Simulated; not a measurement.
# Electron bands of Bi₂Te₃

Tellurobismuthite (Bi₂Te₃) (space group R3̄m, No. 166); a = 4.386 Å and c = 30.497 Å. The bands below were calculated with the r²SCAN functional (a plane-wave cutoff of 500 eV and 9 × 9 × 9 k-points). Dots are the computed points. Zero is the top of the valence band.

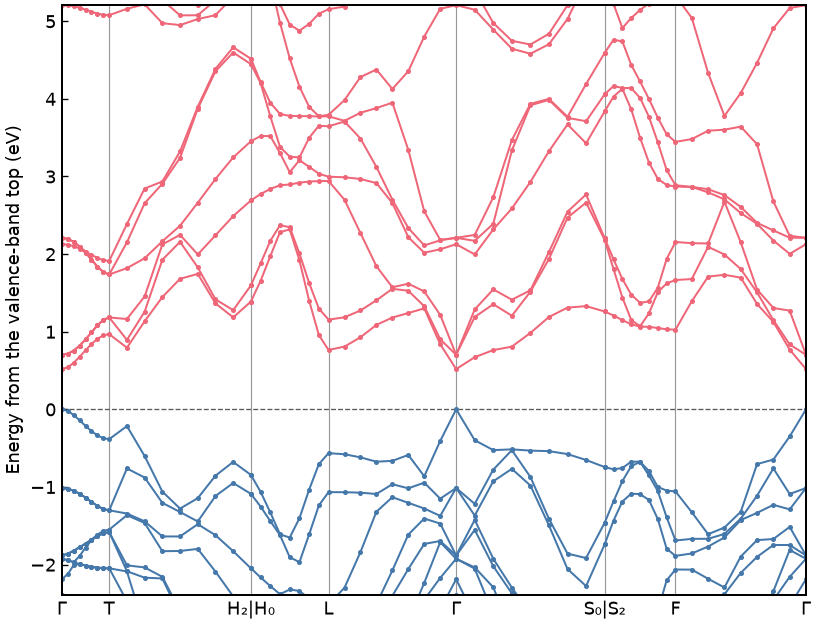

Both band edges lie at Γ on this path. The smallest gap on the path, 0.52 eV, is a vertical one to within 0.01 eV. Spin–orbit coupling is left out; with Bi and Te in the crystal it would split and shift some of these bands, gaps included.

| point | highest filled (eV) | lowest empty (eV) | difference (eV) |
| --- | --- | --- | --- |
| Γ | 0.00 | 0.52 | 0.52 |
| T | −0.39 | 0.97 | 1.35 |
| H₂ | −0.85 | 1.39 | 2.23 |
| H₀ | −0.85 | 1.39 | 2.23 |
| L | −0.56 | 0.76 | 1.33 |
| S₀ | −0.74 | 1.26 | 2.00 |
| S₂ | −0.74 | 1.26 | 2.00 |
| F | −1.06 | 1.02 | 2.08 |

What the underlying runs cost (r2SCAN, Bi2Te3, 5 atoms, k-mesh 9×9×9, cutoff 500 eV), all on 4 threads of Arm Neoverse N1, shared host:

| run | dense mesh | wall time |
| --- | --- | --- |
| SCF | – | 43 s |
| SCF, dense-mesh levels and bands, from a saved state | 12×12×12 | 97 s |
